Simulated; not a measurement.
# Relaxation around H on the O site in MgRh₂O₄

H on the O site in MgRh₂O₄, a crystal with space group Fd3̄m: neutral, in a supercell of 56 atoms whose total spin moment was set to 1 μB. The atoms were relaxed with PBEsol.

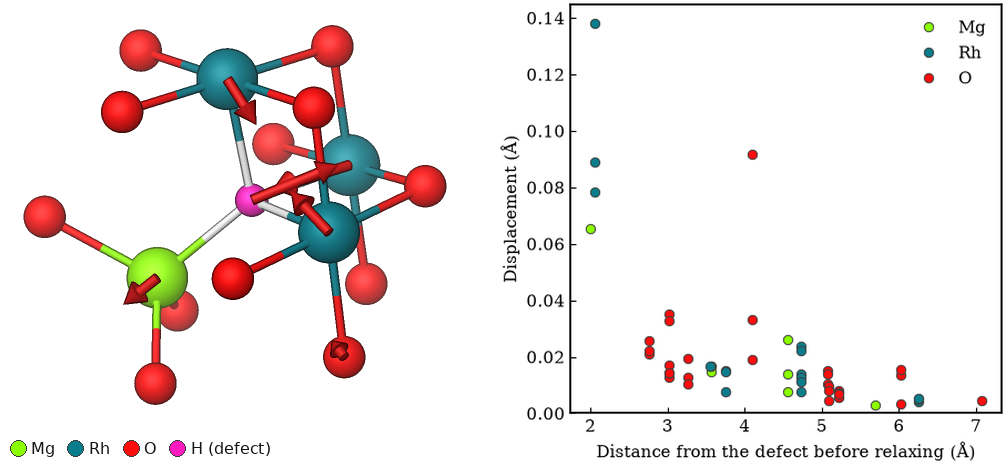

Left: the surroundings of the defect before relaxing, with arrows 11 times as long as the displacements. Right: how far each other atom moves.

The nearest neighbours of the H atom are one Mg and three Rh. Some of them move toward it and others away: Mg from 1.99 Å to 2.20 Å; Rh from 2.05 Å to 1.80–1.96 Å. H itself leaves the site's centre by 0.15 Å. The largest displacement of another atom is 0.14 Å; beyond 4.3 Å, half the shortest distance between a defect and its periodic image, no atom moves by more than 0.03 Å.

Cost of the run (relaxation of atoms, PBEsol, spin-polarised, Mg8HRh16O31, 56 atoms, k-mesh 1×1×1, cutoff 420 eV): 3.6 min of wall time on 4 threads of Arm Neoverse V2, shared host.
